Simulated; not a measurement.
# 1T-ZrS₂ monolayer stretched by 1 %: simulated valence spectra at two photon energies

1T-ZrS₂ monolayer stretched by 1 %, a = 3.666 Å in the plane. Calculated with the PBEsol functional (a plane-wave cutoff of 420 eV and 12 × 12 × 1 k-points). Each shell's density of states is weighted with its atomic cross section and its angular factor (linearly polarised light, analyser at 0°) and broadened (Gaussian of 0.2 eV, Lorentzian of 0.1 eV growing by 0.08 eV per eV of depth). Atoms further below the surface count less.

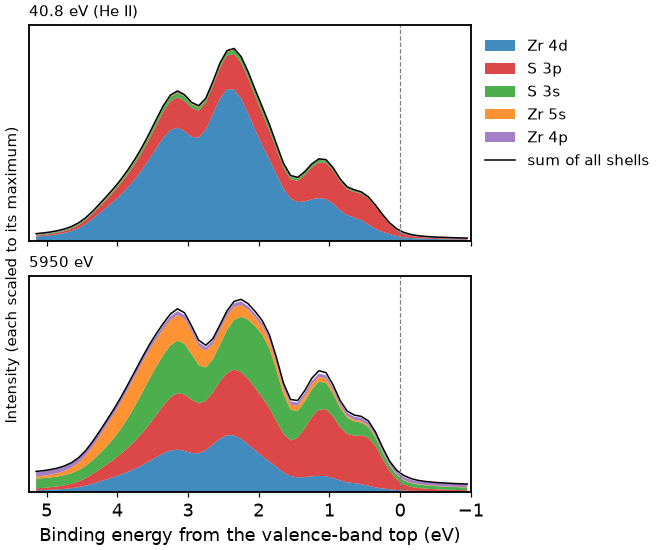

At 40.8 eV the plotted intensity is mainly Zr 4d (70 %) with S 3p (25 %). At 5950 eV the plotted intensity is a mix of S 3p (36 %), S 3s (28 %) and Zr 4d (20 %). The share of S 3s grows the most on going to the higher photon energy. Between 40.8 and 5950 eV the cross section per electron falls by a factor of 160000 for Zr 4d and of 54000 for S 3p. Other strong lines lie outside the plot: S 3s at 11.3 eV and Zr 4p at 26.7 eV. With the lifetime broadening chosen here, their tails reach into the plot and count in the shares.

Measured spectra hold satellites and a background too, and their peaks are shifted by self-energy effects.

Cost of the run (SCF, states at listed k-points and DOS, PBEsol, ZrS2, 3 atoms, k-mesh 12×12×1, cutoff 420 eV): 2.7 s of wall time on 4 threads of Intel Xeon Platinum 8375C at 2.90GHz (Ice Lake), shared host.
